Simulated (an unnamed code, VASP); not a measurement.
# Cross-check of TiO2 (Anatase) between VASP and the unnamed code

One calculation is typed for both programs; each brings its own data sets. How far apart do they land? The cell is taken from a series of VASP runs on this material, whose earlier steps may have relaxed, scaled or displaced it; both programs get it as it stands. Valence electrons are named where the data sets of a main pair hold unlike numbers.

Calculated with the unnamed code; plane waves, with VASP 6.6.1 beside it; relaxation of cell and atoms at PBE, single point at PBE and band structure at PBE.

### Step 1. The starting structure

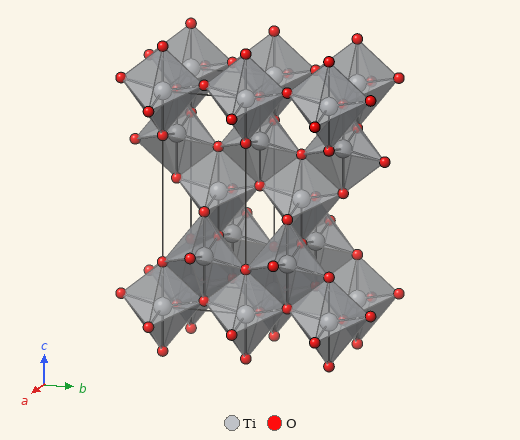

The starting structure, seen slightly off an axis (titanium light grey, oxygen red). 1×2×1 cells are drawn. This picture shows the conventional cell, with its axes. Some periodic images of atoms are drawn too.

### Step 2. VASP: relaxation of cell and atoms, PBE

The relaxed volume is the usual yardstick between codes: in a stiff, nearly cubic crystal its relative difference is about their pressure difference at one cell divided by the bulk modulus.

Lines of VASP's logs that name or quote its potential files are left out.

Input file INCAR:

```
SYSTEM = TiO2
PREC = Accurate
ENCUT = 520
EDIFF = 1E-06
NELM = 100
ISMEAR = 0
SIGMA = 0.05
LREAL = .FALSE.
ALGO = Normal
GGA = PE
NBANDS = 30
LASPH = .TRUE.
LORBIT = 11
LWAVE = .FALSE.
LCHARG = .FALSE.
KPAR = 4
IBRION = 2
NSW = 60
ISIF = 3
EDIFFG = -0.01
```

Input file POSCAR:

```
TiO2
1.0
   -1.9015196885      1.9015196885      4.8532805908
    1.9015196885     -1.9015196885      4.8532805908
    1.9015196885      1.9015196885     -4.8532805908
Ti O
2 4
Direct
    0.0000000000      0.0000000000      0.0000000000
    0.7500000000      0.2500000000      0.5000000000
    0.2065503743      0.2065503743      0.0000000000
    0.9565503743      0.4565503743      0.5000000000
    0.5434496257      0.0434496257      0.5000000000
    0.7934496257      0.7934496257      0.0000000000
```

Input file KPOINTS:

```
Automatic mesh
0
Gamma
8 8 8
0 0 0
```

PAW data sets: Ti_sv and O (PBE family, release 64).

Launch:

```sh
> mpirun -np 4 vasp_std
```

Numbers of over 12 decimals in the logs are rounded to 6 here.

What it wrote:

```text
[banner, memory and clock lines left out]
running    4 mpi-ranks, on    1 nodes
 distrk:  each k-point on    1 cores,    4 groups
 distr:  one band on    1 cores,    1 groups

 POSCAR found type information on POSCAR TiO
 POSCAR found :  2 types and       6 ions
 LDA part: xc-table for (Slater+PW92), standard interpolation
 POSCAR, INCAR and KPOINTS ok, starting setup
 FFT: planning ... GRIDC
 FFT: planning ... GRID_SOFT
 FFT: planning ... GRID
 WAVECAR not read
 entering main loop
       N       E                     dE             d eps       ncg     rms          rms(c)
DAV:   1     0.669252671564E+03    0.66925E+03   -0.24780E+04  3540   0.185E+03
DAV:   2     0.367885395769E+02   -0.63246E+03   -0.60129E+03  3922   0.543E+02
DAV:   3    -0.662942236481E+02   -0.10308E+03   -0.10117E+03  5276   0.203E+02
DAV:   4    -0.711431535986E+02   -0.48489E+01   -0.48436E+01  5100   0.445E+01
DAV:   5    -0.713536062457E+02   -0.21045E+00   -0.21041E+00  4830   0.729E+00    0.313E+01
DAV:   6    -0.543950675098E+02    0.16959E+02   -0.10733E+02  4668   0.967E+01    0.118E+01
DAV:   7    -0.540672902961E+02    0.32778E+00   -0.16586E+01  4586   0.331E+01    0.825E+00
DAV:   8    -0.538913133471E+02    0.17598E+00   -0.25647E+00  4256   0.157E+01    0.312E+00
DAV:   9    -0.538646057936E+02    0.26708E-01   -0.46857E-01  5154   0.550E+00    0.115E+00
DAV:  10    -0.538685908381E+02   -0.39850E-02   -0.74219E-02  4230   0.232E+00    0.485E-01
DAV:  11    -0.538655010287E+02    0.30898E-02   -0.22964E-02  4760   0.992E-01    0.112E-01
DAV:  12    -0.538655449833E+02   -0.43955E-04   -0.29501E-03  4074   0.502E-01    0.714E-02
DAV:  13    -0.538654960952E+02    0.48888E-04   -0.21941E-04  4418   0.137E-01    0.155E-02
DAV:  14    -0.538655020171E+02   -0.59218E-05   -0.50867E-05  5398   0.426E-02    0.989E-03
DAV:  15    -0.538655019558E+02    0.61246E-07   -0.14842E-05  3868   0.271E-02    0.503E-03
DAV:  16    -0.538655016201E+02    0.33574E-06   -0.28709E-06  3048   0.170E-02
   1 F= -.53865502E+02 E0= -.53865502E+02  d E =-.538655E+02
 curvature:   0.00 expect dE= 0.000E+00 dE for cont linesearch  0.000E+00
 trial: gam= 0.00000 g(F)=  0.373E-05 g(S)=  0.750E-05 ort = 0.000E+00 (trialstep = 0.100E+01)
 search vector abs. value=  0.112E-04
 reached required accuracy - stopping structural energy minimisation
```

Hardware: 4 MPI ranks of AMD EPYC 7R43 (Zen 3), shared host.

OUTCAR, selected parts (step 2):

```text
ion  position               nearest neighbor table
   1  0.000  0.000  0.000-   5 1.95   4 1.95   5 1.95   4 1.95   3 2.00   6 2.00
   2  0.750  0.250  0.500-   6 1.95   3 1.95   6 1.95   3 1.95   4 2.00   5 2.00
   3  0.207  0.207  0.000-   2 1.95   2 1.95   1 2.00
   4  0.957  0.457  0.500-   1 1.95   1 1.95   2 2.00
   5  0.543  0.043  0.500-   1 1.95   1 1.95   2 2.00
   6  0.793  0.793  0.000-   2 1.95   2 1.95   1 2.00

  LATTYP: Found a body centered tetragonal cell.
 ALAT       =     3.8030393770
 C/A-ratio  =     2.5523167707

 Subroutine GETGRP returns: Found 16 space group operations
 (whereof  8 operations were pure point group operations)

The static configuration has the point symmetry D_2d.
 The point group associated with its full space group is D_4h.

 Found     59 irreducible k-points:

   k-points           NKPTS =     59   k-points in BZ     NKDIM =     59   number of bands    NBANDS=     30

   dimension x,y,z NGX =    42 NGY =   42 NGZ =   42
   dimension x,y,z NGXF=    84 NGYF=   84 NGZF=   84

   ENCUT  =  520.0 eV  38.22 Ry    6.18 a.u.  10.32 10.32 10.32*2*pi/ulx,y,z

   NELECT =      48.0000    total number of electrons

 k-points in reciprocal lattice and weights: Automatic mesh
   0.00000000  0.00000000  0.00000000       0.002
   0.12500000  0.00000000 -0.00000000       0.016
   0.25000000  0.00000000 -0.00000000       0.016
   0.37500000  0.00000000 -0.00000000       0.016
   0.50000000  0.00000000 -0.00000000       0.008
   0.12500000  0.12500000 -0.00000000       0.016
   0.25000000  0.12500000 -0.00000000       0.031
   0.37500000  0.12500000  0.00000000       0.031
   0.50000000  0.12500000 -0.00000000       0.031
[...]
-0.37500000 -0.37500000  0.37500000       0.004
   0.50000000  0.50000000  0.50000000       0.002

 average (electrostatic) potential at core
       1 -77.4964       2 -77.4964       3 -70.5561       4 -70.5561       5 -70.5561
       6 -70.5561

 E-fermi :   3.3559

 k-point     1 :       0.0000    0.0000    0.0000
  band No.  band energies     occupation
    ...
     20       2.3248      2.00000
     21       2.3248      2.00000
     22       2.3377      2.00000
     23       2.7064      2.00000
     24       2.7064      2.00000
     25       5.2210      0.00000
     26       5.8846      0.00000
     27       7.0626      0.00000
     28       7.0626      0.00000
     29       7.0728      0.00000
    ...

 k-point     2 :       0.1250    0.0000   -0.0000
  band No.  band energies     occupation
    ...
     20       1.9946      2.00000
     21       2.2565      2.00000
     22       2.3563      2.00000
     23       2.4773      2.00000
     24       2.7187      2.00000
     25       5.5563      0.00000
     26       5.9461      0.00000
     27       6.6589      0.00000
     28       6.8076      0.00000
     29       7.0104      0.00000
    ...

 k-point     3 :       0.2500    0.0000   -0.0000
  band No.  band energies     occupation
    ...
     20       1.4665      2.00000
     21       1.8505      2.00000
     22       2.3265      2.00000
     23       2.3607      2.00000
     24       2.6478      2.00000
     25       6.0188      0.00000
     26       6.2802      0.00000
     27       6.3564      0.00000
     28       6.6048      0.00000
     29       6.9423      0.00000
    ...

  Total        0.0187490      0.0187490      0.0151555      0.0000000      0.0000000      0.0000000
  in kB        0.4279491      0.4279491      0.3459256      0.0000000      0.0000000      0.0000000
  external PRESSURE =       0.4006079 kB  Pullay stress =       0.0000000 kB

  energy-cutoff  :      520.00
  volume of cell :       70.19
      direct lattice vectors                 reciprocal lattice vectors
    -1.901519689  1.901519689  4.853280591     0.000000000  0.262947580  0.103023098
     1.901519689 -1.901519689  4.853280591     0.262947580  0.000000000  0.103023098
     1.901519689  1.901519689 -4.853280591     0.262947580  0.262947580  0.000000000

 POSITION                                       TOTAL-FORCE (eV/Angst)
 -----------------------------------------------------------------------------------
      0.00000      0.00000      0.00000         0.000000      0.000000      0.000000
      0.00000      1.90152      2.42664         0.000000      0.000000      0.000000
      0.00000      0.00000      2.00489        -0.000000      0.000000     -0.004398
      0.00000      1.90152      4.43153         0.000000     -0.000000     -0.004398
     -0.00000      1.90152      0.42175         0.000000     -0.000000      0.004398
      0.00000      0.00000      7.70167        -0.000000      0.000000      0.004398
 -----------------------------------------------------------------------------------
    total drift:                                0.000000      0.000000      0.000000

  FREE ENERGIE OF THE ION-ELECTRON SYSTEM (eV)
  ---------------------------------------------------
  free  energy   TOTEN  =       -53.8655016201 eV

  energy  without entropy=      -53.8655016201  energy(sigma->0) =      -53.86550162

 reached required accuracy - stopping structural energy minimisation

 total charge
# of ion       s       p       d       tot
------------------------------------------
    1        2.218   6.282   1.721  10.221
    2        2.218   6.282   1.721  10.221
    3        1.571   3.493   0.000   5.064
    4        1.571   3.493   0.000   5.064
    5        1.571   3.493   0.000   5.064
    6        1.571   3.493   0.000   5.064
--------------------------------------------------
tot         10.720  26.536   3.442  40.698

[... 3 further parts left out ...]
```

This run has no spin polarisation, so a moment on Ti, if there is one, isn't seen. The gap is read on the k-mesh alone, so it is an upper bound where the band edges lie off the mesh. The run keeps the 16 symmetry operations of its start, so it cannot find a distortion of lower symmetry.

### Step 3. The unnamed code: relaxation of cell and atoms, PBE

The unnamed code runs on its default PAW (the set named soft_2) files.

The same cell, functional, mesh and smearing now go to the unnamed code, which takes its cutoff from its data sets.

Input file input.yaml:

```yaml
crystal:
  lattice:
    - [-1.9015196885, 1.9015196885, 4.8532805908]
    - [1.9015196885, -1.9015196885, 4.8532805908]
    - [1.9015196885, 1.9015196885, -4.8532805908]
  atoms:
    - { symbol: Ti, position: [0.0, 0.0, 0.0] }
    - { symbol: Ti, position: [0.75, 0.25, 0.5] }
    - { symbol: O, position: [0.2065503743, 0.2065503743, 0.0] }
    - { symbol: O, position: [0.9565503743, 0.4565503743, 0.5] }
    - { symbol: O, position: [0.5434496257, 0.0434496257, 0.5] }
    - { symbol: O, position: [0.7934496257, 0.7934496257, 0.0] }
hamiltonian:
  xc: pbe
  pseudopotentials: { kind: paw }
kpoints:
  mp_grid: { grid: [8, 8, 8] }
scf:
  occupations: { method: gaussian, width: 0.05 }
relax:
  f_tol: 0.01
  max_steps: 60
  cell: { stress_tol: 0.05 }
output:
  forces: true
  stress: true
```

Launch:

```sh
> dft run input.yaml --threads 4 --pin off --max-ram 9216MiB --backend cpu --events-out ev --progress --plain --runs-dir out
```

What it wrote:

```text
basis.fft_grid_basis auto: the FFT boxes are laid along the combinations [[1, 0, 1], [0, 1, 1], [0, 0, 1]] of the cell's own vectors, 3.803, 3.803 and 5.549 Å long. The dense box has 27×27×40 points. Along the cell's own vectors, as sized, it would have 40×40×40, 2.19 times as many. Of the 16 symmetry operations that the crystal satisfies within crystal.symmetry.tolerance (time reversal apart; of a slab, those that k [...]
Engine: dft, aarch64-unknown-linux-gnu
Pseudopotentials: kind: paw
Pseudopotential: Ti, paw, valence charge 12, recommended cutoff 420 eV (normal), Ti.paw
Pseudopotential: O, paw, valence charge 6, recommended cutoff 420 eV (normal), O.paw
Functional definition: PBE
  parameter kappa = 0.804
  parameter beta = 0.066725
  exchange = pbe_x(kappa = kappa, mu = beta*pi^2/3)
  correlation = pbe_c(beta = beta)
Crystal: 6 atoms, lattice volume = 70.194 Å³
Basis set: ecut = 420 eV, 1365 PW (Γ), FFT grids on a1+a3, a2+a3, a3, exchange–correlation on 54×54×80 points (8 copies of the dense FFT grid, shifted against one another)
Bands: 30, of which v1, the nominal top of the filled ones, is band 24 counted from 1 (23 counted from 0)
Symmetry: 16 space group operations
Space group: I41/amd (ITA 141), of the structure as read, at distance tolerance 4.1e-5 Å
k-points: 59 of 512
Non-local potential: Ti, projectors of the file, l = 0: 3, l = 1: 2, l = 2: 3, l = 3: 1
Non-local potential: O, projectors of the file, l = 0: 2, l = 1: 2, l = 2: 1
PAW form: soft (Blöchl's): semilocal exchange-correlation on the pseudo side does not see the compensation charge
PAW one-centre angular grid: Ti, 590 points (default); XC on 64 Gauss nodes
PAW one-centre angular grid: O, 110 points (default); XC on 64 Gauss nodes
Initial density: superposition of atomic densities (neutral atoms: chi_scale 0, normalization atom), corrected by the library's trained network
Initial wavefunctions: pseudopotential atomic-orbital guess
Functional: x = pbe(κ = 0.804, μ = 0.219515), c = pbe(β = 0.066725)
SCF iter   1: F=—  HF=-7277.497579 eV  |F-HF|=—  |Δ(HF+E_count)|=         —  Δρ=3.21e-3  dr2=2.06e-3  ethr=1.77e-3  ⟨swp⟩=4.4  Hψ=7201  notcnv=0
preconditioner: auto → Resta (q_TF=auto, 2.561 Å⁻¹)  ε∞=8.0  [insulator: Δε(μ)=2.152 eV  Ē_g=9.484 eV  σ=0.050 eV  W_gap=1.00  n_scr=22 (ndim 8)  ℏωp=25.1 eV  f_vac=0.107  D(μ)=0.00/eV (n_scr^D=0)  ε∞_Penn≈8.0]
SCF iter   2: F=—  HF=-7277.498987 eV  |F-HF|=—  |Δ(HF+E_count)|=   1.41e-3  Δρ=1.71e-3  dr2=6.16e-4  ethr=4.30e-6  ⟨swp⟩=2.1  Hψ=2972  notcnv=0
SCF iter   3: F=—  HF=-7277.499700 eV  |F-HF|=—  |Δ(HF+E_count)|=   7.13e-4  Δρ=8.94e-4  dr2=4.49e-4  ethr=1.28e-6  ⟨swp⟩=2.0  Hψ=2614  notcnv=0
SCF iter   4: F=—  HF=-7277.499722 eV  |F-HF|=—  |Δ(HF+E_count)|=   2.19e-5  Δρ=1.57e-4  dr2=1.26e-5  ethr=9.35e-7  ⟨swp⟩=2.0  Hψ=2286  notcnv=0
SCF iter   5: F=—  HF=-7277.499553 eV  |F-HF|=—  |Δ(HF+E_count)|=   1.69e-4  Δρ=5.18e-5  dr2=1.38e-6  ethr=2.64e-8  ⟨swp⟩=2.5  Hψ=2897  notcnv=0
SCF iter   6: F=—  HF=-7277.499554 eV  |F-HF|=—  |Δ(HF+E_count)|=   1.13e-6  Δρ=1.69e-5  dr2=1.33e-7  ethr=2.87e-9  ⟨swp⟩=2.1  Hψ=2490  notcnv=0
SCF iter   7: F=-7277.499554 eV  HF=-7277.499554 eV  |F-HF|=1.00e-8  |Δ(HF+E_count)|=   3.09e-7  Δρ=3.75e-6  dr2=5.28e-9  ethr=2.08e-10  ⟨swp⟩=4.0  Hψ=5776  notcnv=0
SCF 1 converged in 7 iterations: F = -7277.499554 eV  dr2 = 5.28e-9
  greatest PAW one-centre occupation: 0.999 electrons in one spin orbital (limit 2), on the Ti atom at site 1 (counted from 0), in its partial waves of l = 0
relax step   1: F+E_penalty+E_count = -7277.49955412 eV  Δ(F+E_penalty+E_count) = +0.000e0 eV  max|allowed force component| = 2.263e-2 eV/Å  Δτ_max = 0.0000 Å  P = -0.620 GPa  Ω = 70.194 Å³  (7 SCF iters, dr2 threshold 1.00e-7 eV, accepted)
[...]
relax step   2: F+E_penalty+E_count = -7277.50050935 eV  Δ(F+E_penalty+E_count) = -9.552e-4 eV  max|allowed force component| = 8.029e-3 eV/Å  Δτ_max = 0.0004 Å  P = -0.179 GPa  Ω = 70.054 Å³  energy of the carried Pulay correction = +5.844e-4 eV  (5 SCF iters, dr2 threshold 6.00e-7 eV, accepted)
[...]
relax step   3: F+E_penalty+E_count = -7277.50077367 eV  Δ(F+E_penalty+E_count) = -2.643e-4 eV  max|allowed force component| = 6.298e-4 eV/Å  Δτ_max = 0.0003 Å  P = +0.002 GPa  Ω = 69.999 Å³  energy of the carried Pulay correction = +8.129e-4 eV  (5 SCF iters, dr2 threshold 9.15e-8 eV, accepted)
[...]
relax step   4: F+E_penalty+E_count = -7277.50002654 eV  Δ(F+E_penalty+E_count) = +7.471e-4 eV  max|allowed force component| = 6.016e-4 eV/Å  Δτ_max = 0.0000 Å  P = -0.019 GPa  Ω = 69.999 Å³  stress off target by 2.63e-2 GPa  SCF on the basis re-selected at this cell (its energy is not comparable with the rows above)  (7 SCF iters)
basis re-selected at this cell: Δ(F+E_penalty+E_count) = +7.471e-4 eV, ΔP = -0.022 GPa vs the last step (what re-selecting the basis moved, of the pressure what is left beyond the Pulay correction that the steps carried, after the strain that the cell walked since its last selection, with what the two solves' SCF thresholds leave and, on support functions, any second-order correction that the steps lacked; it is no m [...]
SCF converged after 7 iterations
Free energy (F): -7277.500027 eV
Harris-Foulkes:  -7277.500027 eV  (|F-HF|=0.00e0)
Internal energy: -7277.500027 eV  (E = F + TS)
E sigma→0 (E₀):  -7277.500027 eV
Fermi energy:    8.019178 eV
--- Per-component energies (eV) ---
  E_band       = -471.366993
  E_kinetic    = 1244.840882
  E_local      = -3616.268296  (includes V_loc(G=0)·N_el)
  E_nonlocal   = 196.373821
  E_hartree    = 1401.110003
  E_xc         = -492.095420
  E_vxc        = -623.114604  (∫ρ·V_xc dr)
  E_paw        = -2721.730839  (= ΣΔE_a)
  E_vpaw       = -475.428913  (= ΣTr[D̂ρ^β])
  E_aug_tail   = 0.010156  (compensation charges beyond the density's cutoff)
  E_ewald      = -3289.740334
  E_smearing   = -0.000000  (= −TS)
  E_closure    = 0.000000  (closes the sum)
  Σ components = -7277.500027   (vs F -7277.500027, Δ=0.00e0)
--- Forces (eV/Å), atoms counted from 1 ---
  atom   1  Ti     0.00000000     0.00000000     0.00000000
  atom   2  Ti    -0.00000000     0.00000000     0.00000000
  atom   3  O     -0.00000000    -0.00000000    -0.00060163
  atom   4  O      0.00000000    -0.00000000    -0.00060163
  atom   5  O     -0.00000000    -0.00000000     0.00060163
  atom   6  O     -0.00000000    -0.00000000     0.00060163
  max |Σ_I F_I| component: 9.54e-18 eV/Å
--- Stress (GPa, compression-positive) ---
       -0.026295       0.000000       0.000000
        0.000000      -0.026295      -0.000000
        0.000000       0.000000      -0.005656
  P = ⅓ Tr σ = -0.0194 GPa (-0.194 kbar)
--- Relaxed structure (3 steps of the walk, 3 accepted, 1 SCFs on fresh bases) ---
  F+E_penalty+E_count = -7277.50002654 eV   max|allowed force component| = 6.016e-4 eV/Å   (the final SCF, on the basis selected at the relaxed cell)
  cell:  # Å, volume = 69.9991 Å³
    - [-1.899597, 1.899597, 4.849636]
    - [1.899597, -1.899597, 4.849636]
    - [1.899597, 1.899597, -4.849636]
  atoms:
    - { symbol: Ti, position: [0, 0, 0] }
    - { symbol: Ti, position: [0.75, 0.250000, 0.5] }
    - { symbol: O, position: [0.206476, 0.206476, 0] }
    - { symbol: O, position: [0.956476, 0.456476, 0.5] }
    - { symbol: O, position: [0.543524, 0.043524, 0.5] }
    - { symbol: O, position: [0.793524, 0.793524, 0] }
```

Wall time 6.5 s (4 threads of Arm Neoverse V1, shared host); peak memory 0.44 GiB; 25 s of CPU time.

### Step 4. Side by side

Known differences besides the potentials themselves: both relaxations stop at a tolerance, which leaves soft axes loose, and VASP keeps its plane-wave basis; the cutoff is 420 eV in the unnamed code and 520 eV in VASP; the unnamed code adds a Pulay correction to the stress that steers its cell, VASP none. Total energies have different zeros and are not compared.

Compared:

| quantity | unnamed code | VASP | difference |
| --- | --- | --- | --- |
| volume (Å³) | 70.00 | 70.19 | -0.28 % |
| edge a after relaxation, in the typed setting (Å) | 5.544 | 5.548 | -0.08 % |

The walks stopped with -0.02 GPa left in the unnamed code and 0.04 GPa in VASP; each walk ends within a tolerance, so the volume difference is uncertain by about these residues over the bulk modulus, most in soft cells.

### Step 5. The unnamed code: single point, PBE

A single point gives forces, pressure and levels at one fixed geometry, so differences don't come from the geometry; what else differs is listed under the comparison.

The cell is taken from a series of VASP runs on this material, whose earlier steps may have relaxed, scaled or displaced it; both programs get it as it stands.

input.yaml: that of step 3 with these lines changed.

```diff
@@ -19,6 +19,3 @@
   occupations: { method: gaussian, width: 0.05 }
-relax:
-  f_tol: 0.01
-  max_steps: 60
-  cell: { stress_tol: 0.05 }
+  n_extra_bands: 5
 output:
@@ -26 +23,2 @@
   stress: true
+  eigenvalues: true
```

What it wrote:

```text
[...]
Crystal: 6 atoms, lattice volume = 70.194 Å³
Basis set: ecut = 420 eV, 1365 PW (Γ), FFT grids on a1+a3, a2+a3, a3, exchange–correlation on 54×54×80 points (8 copies of the dense FFT grid, shifted against one another)
Bands: 29, of which v1, the nominal top of the filled ones, is band 24 counted from 1 (23 counted from 0)
Symmetry: 16 space group operations
[...]
k-point 0: bands = [... 20 lower, 6.1423, 6.1543, 6.5193, 6.5193, 9.0544, 9.7187, 10.8983, 10.8983, ... 1 higher]
  k-point 1: bands = [... 20 lower, 5.8413, 5.8589, 6.2307, 6.6748, 9.6405, 9.7991, 10.3354, 10.6267, ... 1 higher]
  k-point 2: bands = [... 20 lower, 5.1992, 5.9866, 6.3617, 6.7396, 9.8225, 9.9924, 10.3818, 10.5561, ... 1 higher]
  k-point 58: bands = [... 20 lower, 5.7021, 5.7021, 6.8342, 6.8342, 9.3759, 9.3759, 10.6295, 10.6295, ... 1 higher]
[key lines of the parts left out:]
SCF converged after 6 iterations
Free energy (F): -7277.499554 eV
Fermi energy:    7.980890 eV
P = ⅓ Tr σ = -0.6195 GPa (-6.195 kbar)
```

Run time: 1.8 s. Hardware: 4 threads; peak memory 0.4 GiB.

The run ends at a pressure of -0.62 GPa, with forces up to 0.023 eV/Å.

(Continued in part 2 of 2.)

[Lines on the potential files, build, host, timing and source positions are cut from VASP's logs without a mark.]

[Logs are printed without paths, hosts, clocks, repeated set-up lines and the standing remarks that a program may print on its own settings, such as how far it seeks lower states.]

[Hosts, paths, dates, database ids (printed as entryN), source tags and the programs' standing remarks are cut or masked in the printed files.]
